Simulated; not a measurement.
# The self-interstitial Cd_i (4-fold void) in CdS (F-43m) at charge 0, part 2 of 2

One charge state (0) of a self-interstitial in CdS (F-43m), run in a cell of 54 host atoms with 1 Cd put in.

Plane-wave PAW DFT, r2SCAN; relaxation and single points of a defect supercell.

So far: Set-up; Relaxing the atoms, r2SCAN.

## (3) Levels and charges at this geometry

Level of this step: plane-wave PAW DFT, r2SCAN; single point of a neutral defect supercell on the structure relaxed with r2SCAN; PAW set soft_1.

Defect states can disperse in a cell of this size, so the energy is taken again at a 2×2×2 shifted mesh, on the relaxed structure. This run also reports how far each state near the gap is spread.

The sampling is now a 2×2×2 shifted mesh.

The input, q0.point/input.yaml:

```yaml
crystal:
  checkpoint: "../q0.relax.run"
  host: checkpoint
basis:
  ecutwfc: 500
  xc_grid: 2
hamiltonian:
  xc: r2scan
  pseudopotentials: { kind: paw, paw: { folder: soft_1 } }
kpoints:
  mp_grid: { grid: [2, 2, 2], shift: [0.5, 0.5, 0.5] }
scf:
  occupations: { method: fermi_dirac, width: 0.01 }
  max_iter: 80
output:
  forces: true
  eigenvalues: true
  charged_corrections:
    epsilon: 6.49
    static_epsilon: 10.34
    defect_position: [0.083333, 0.75, 0.75]
  eigenstates: { localisation: true }
  populations: true
  band_densities: [{ bands: [v1, v1] }, { bands: [c1, c1] }]
  write_density: true
  write_potential: true
  volumetric_format: npy
checkpoint:
  read: "../q0.relax.run"
  write: "../q0.point.run"
  compress: false
  write_wavefunctions: false
  write_every: 100000
```

Launch:

```bash
$ dft run input.yaml --threads 6 --pin off --max-ram 37683MiB --backend cuda --events-out ev --progress --plain --runs-dir out
```

Numbers of over 12 decimals in the logs are rounded to 6 here.

The log of the run:

```text
[...]
crystal.checkpoint: the structure is that of <dir>, a `relax` run, at its step 6: its result, under r2scan at a charge of 0 e; 55 atoms read, 0 with a starting moment; crystal.structure_sha256 for this input is
[...]
GPU FFT provider: cuFFT
GPU libraries: cuBLAS 13.8.2, cuFFT 12.4.0, cuSOLVER 12.3.4
Crystal: 55 atoms, lattice volume = 1371.338 Å³
Basis set: ecut = 500 eV, 34717 PW (Γ), exchange–correlation on 192×192×192 points (8 copies of the dense FFT grid, shifted against one another)
Bands: 434, of which v1, the nominal top of the filled ones, is band 361 counted from 1 (360 counted from 0)
Symmetry: 1 space group operations
[...]
k-points: 4 of 8 (time reversal used)
[...]
Stability of the state it starts from, as read at its close in the unpolarized treatment: not read negative (Ritz values of 1 − χ₀K, real part plus size of imaginary part, from 0.93 to 1.1, by its mixing steps under no symmetry)
[...]
GPU buffer pool allocated for 884736 grid points (all kernels)
[...]
SCF iter   8: F=-256008.339256 eV  HF=-256008.339256 eV  |F-HF|=2.17e-8  |Δ(HF+E_count)|=   3.05e-8  Δρ=1.68e-6  dr2=3.53e-8  dr2_τ=1.78e-9  ethr=1.39e-11  ⟨swp⟩=21.2  Hψ=21010  notcnv=0
SCF 1 converged in 8 iterations: F = -256008.339256 eV  dr2 = 3.53e-8
[...]
SCF converged after 8 iterations
Free energy (F): -256008.339256 eV
[...]
Internal energy: -256008.339256 eV  (E = F + TS)
E sigma→0 (E₀):  -256008.339256 eV
Fermi energy:    9.012716 eV
[...]
--- Forces (eV/Å), atoms counted from 1 ---
  atom   1  Cd    -0.02211814    -0.03404750    -0.04174726
  atom   2  S     -0.00368189    -0.03819646    -0.02915357
  [... 2 atoms left out ...]
  atom   5  Cd    -0.07610964     0.12108695    -0.07319844
  [... 4 atoms left out ...]
  atom  10  S     -0.37742569    -0.04056675    -0.03664145
  [... 1 atom left out ...]
  atom  12  S      0.01398299     0.34297529     0.00896094
  atom  13  Cd    -0.07685397    -0.07044877     0.11309178
  [... 2 atoms left out ...]
  atom  16  S      0.01236300     0.00468055     0.35023805
  atom  17  Cd     0.09184808     0.10409659     0.09635869
  [... 17 atoms left out ...]
  atom  35  Cd     0.10986589    -0.07055458    -0.07429250
  [... 12 atoms left out ...]
  atom  48  S     -0.03155840    -0.03907597    -0.38092349
  [... 5 atoms left out ...]
  atom  54  S      0.35434316     0.00673585     0.00903173
  atom  55  Cd    -0.01164576    -0.01746997    -0.01590061
  max |Σ_I F_I| component: 4.62e-3 eV/Å
--- Band table (eV) ---
[...]
[... further k-points left out ...]
--- Löwdin populations: 55 sites ---
  site symbol       q [e]
     0     Cd     18.7246
     1      S      7.1106
  [... 2 atoms left out ...]
     4     Cd     18.7568
  [... 4 atoms left out ...]
     9      S      7.1235
  [... 1 atom left out ...]
    11      S      7.1284
    12     Cd     18.7567
  [... 2 atoms left out ...]
    15      S      7.1277
    16     Cd     18.7620
  [... 17 atoms left out ...]
    34     Cd     18.7564
  [... 12 atoms left out ...]
    47      S      7.1230
  [... 5 atoms left out ...]
    53      S      7.1272
    54     Cd     19.2392
  spilling = 0.007216 (of n_electrons = 722.000000)
--- Band densities, each state counted as filled ---
  window                                       electrons  max residual (eV)  cut levels
  bands: [v1, v1]                               2.000000             3.2e-9           0
  bands: [c1, c1]                               2.000000             3.4e-4           0
```

Run time: 12 s. Hardware: 1 × NVIDIA H100 80GB HBM3 with 6 threads of AMD EPYC 7R13 (Zen 3), shared host; peak memory 3 GiB.

Under r2SCAN at a 2×2×2 shifted mesh the largest force component on this structure is 0.39 eV/Å, so it isn't at rest in these settings.

States next to the filling edge at the first k-point, on the run's own zero (eigenstates.tsv). The participation number counts the atoms that a state is spread over, of 55; bands count from 0.

```csv
spin,band,energy (eV),occupation,participation,largest share on,share
both,355,6.052,2.00,37.1,S20,0.05
both,356,6.204,2.00,37.9,S32,0.04
both,357,6.208,2.00,37.8,S2,0.04
both,358,6.530,2.00,36.7,S18,0.04
both,359,6.532,2.00,36.6,S18,0.04
both,360,8.264,2.00,31.1,Cd55,0.12
both,361,9.230,0.00,19.3,Cd55,0.19
both,362,9.731,0.00,38.1,Cd55,0.06
both,363,9.957,0.00,46.6,Cd1,0.04
both,364,10.024,0.00,30.9,Cd13,0.07
both,365,10.024,0.00,30.7,Cd5,0.09
```

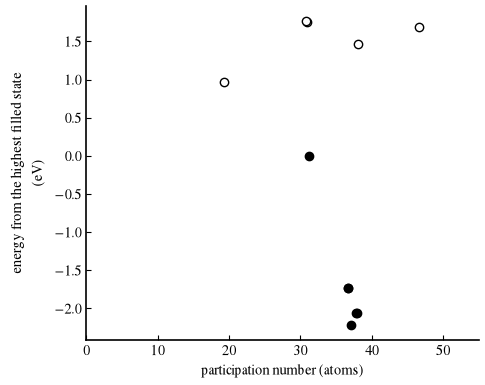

States next to the filling edge at the first k-point: energy against spread. Filled marks are occupied, open marks empty.

Under r2SCAN at the first k-point of a 2×2×2 shifted mesh, the highest filled state is spread over 31 of 55 atoms, and the lowest empty one, 0.97 eV above it, is spread over 19 of 55 atoms.

Löwdin populations of the atoms near the centre, and their excess over far atoms of the same element, which can also hold differences between inequivalent host sites (the log counts sites from 0):

```csv
atom,distance from the centre (Å),electrons,excess
Cd55,0.06,19.239,0.530
Cd17,2.75,18.762,0.053
Cd13,2.82,18.757,0.048
Cd5,2.82,18.757,0.048
Cd35,2.83,18.756,0.047
S12,2.92,7.128,0.020
S54,2.93,7.127,0.019
S16,2.93,7.128,0.020
```

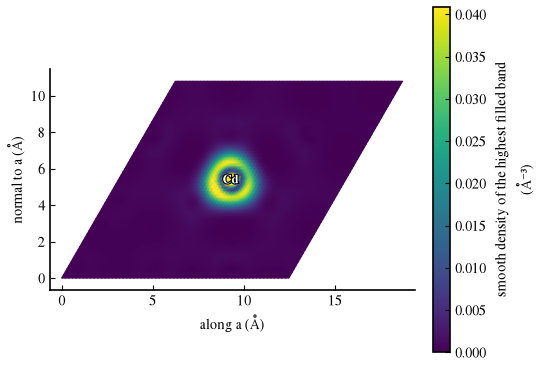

Smooth density of the highest filled band in the ac plane at fractional y = 0.750, through the centre, with atoms of Cd within 0.45 Å of it.

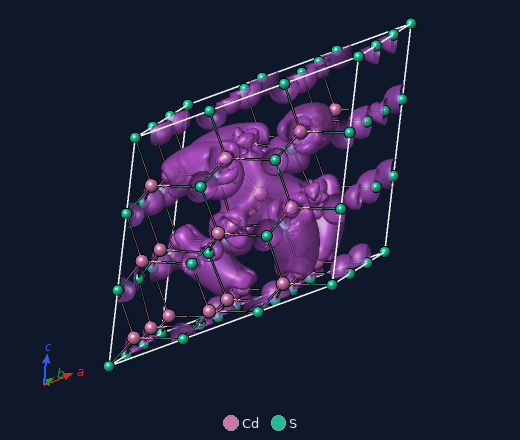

Surface of smooth density of the highest filled band = 0.002 Å⁻³, which holds about 70 % of the integral of its size. Bonds to atoms that aren't drawn are left out.

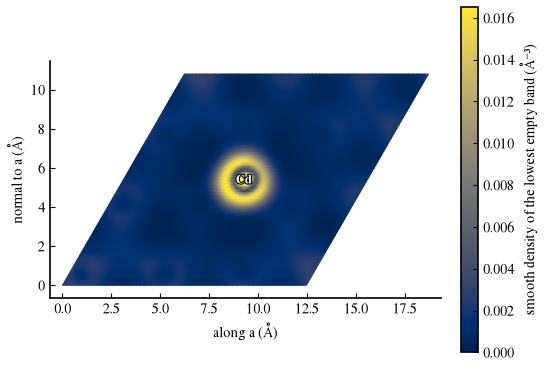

Smooth density of the lowest empty band in the ac plane at fractional y = 0.750, through the centre, with atoms of Cd within 0.45 Å of it.

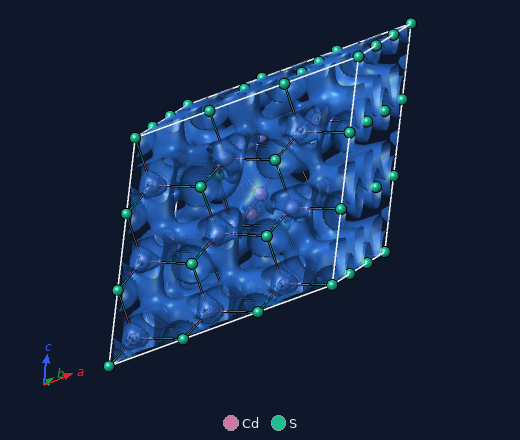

Surface of smooth density of the lowest empty band = 0.0013 Å⁻³, which holds about 70 % of the integral of its size. Bonds to atoms that aren't drawn are left out.

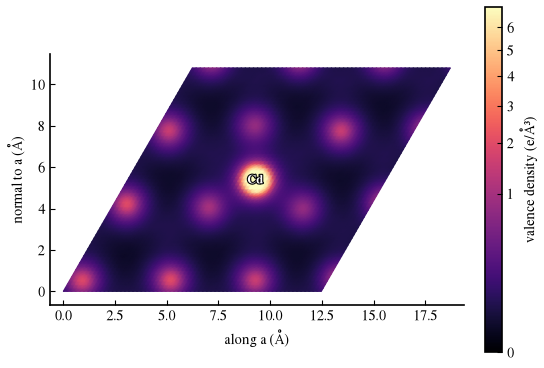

Valence density in the ac plane at fractional y = 0.750, through the centre, with atoms of Cd within 0.45 Å of it. It is the smooth field of the valence electrons, not physical close to the nuclei. The colour scale is stretched toward low values.

From the caveats of place-levels on the r2SCAN run of this state at a 2×2×2 shifted mesh, each cut to its opening words:

- charge 0: a band-filling correction moves a carrier to the host's band edge, which changes its energy by -0.309 eV
- charge 0: its alignment with the host at atomic sites is doubtful: the mean over the far sites moves by -0.0869 eV from their farther parts to their nearer, more than [...]

## (4) Summary of results

- charge: 0
- total moment: none, the run has no spin polarisation
- energy gained in the first finished relaxation of this state as set up: 1.55 eV, from the start as set up
- largest displacement from the places given at the start: 0.29 Å
- neighbours of Cd55: Cd 2.80, Cd 2.80, Cd 2.80, Cd 2.81, S 2.88, S 2.89, S 2.90 Å
- highest filled state at the first k-point: spread over 31 of 55 atoms
- lowest empty state at the first k-point: 0.97 eV above it, spread over 19 of 55 atoms

**Reading.** At charge 0 the cell relaxes by 1.55 eV from its start (a figure that depends in part on that start) in its first finished relaxation; after the last one (r2SCAN) atoms stand up to 0.29 Å from the places given at the start; at the first k-point the highest filled state is spread over 31 of 55 atoms and the lowest empty one lies 0.97 eV above it. place-levels (r2SCAN) holds charge 0 at 0 μB (lowest) and 2 μB (0.66 eV over the lowest), and puts (+1/0) at 1.54 eV (with band filling) and (0/−1) at 1.56 eV (with band filling) above the valence top, with a gap of 1.54 eV. The energy fell by 1.550 eV from the randomly displaced start; against the sites as typed, Cd35 ends farthest off, by 0.29 Å, once the mean shift is taken out. Under r2SCAN at a 2×2×2 shifted mesh, the place-levels run that reads this state adds a band-filling term of -0.31 eV, which it does where it finds carriers beyond a band edge of the host. Keep in mind: r2SCAN makes the gap too small and tends to spread out bound carriers; spin–orbit coupling, which can matter with heavy atoms, is left out; force components of up to 0.39 eV/Å remain in a run at the final settings.

[Logs are printed without paths, hosts, clocks, repeated set-up lines and the standing remarks that a program may print on its own settings, such as how far it seeks lower states.]

[Hosts, paths, dates, database ids (printed as entryN), source tags and the programs' standing remarks are cut or masked in the printed files.]

[A defect's name tells the site on which it was built; relaxed atoms can leave that site.]

[For some hosts the program warned that the k-mesh of the response run may be too coarse for force constants and the static dielectric constant; such warnings are not shown here.]
